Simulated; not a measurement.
# CaCuF₄: crystal structure

CaCuF₄ in the tetragonal space group I4/mcm, a = 5.392 Å and c = 10.246 Å. Cell and atoms were relaxed with PBEsol.

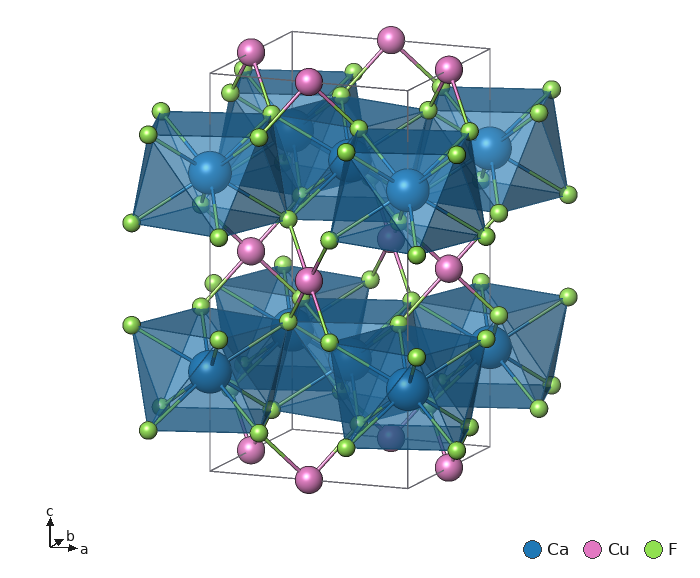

The Ca atoms sit inside the shaded polyhedra. Thin lines mark the conventional cell. Atoms beyond the cell are drawn where they complete the neighbours of those inside.

Each Ca has eight F neighbours, 2.34 Å away, at the corners of a square antiprism. Each Cu has four F neighbours, 1.89 Å away, in a flat square. The CaF₈ square antiprisms share edges with one another. Each F is bound to two Ca and one Cu. The bonds link all atoms into one three-dimensional net.

With 4 formula units in a cell of 297.9 Å³ the density is 4.00 g/cm³. Whether CaCuF₄ takes this structure at room conditions isn't tested here.

Measured cost: 1.9 min on 4 threads of Arm Neoverse N1, shared host (cell relaxation, PBEsol, spin-polarised, CaCuF4, 12 atoms, k-mesh 7×7×7, cutoff 420 eV).
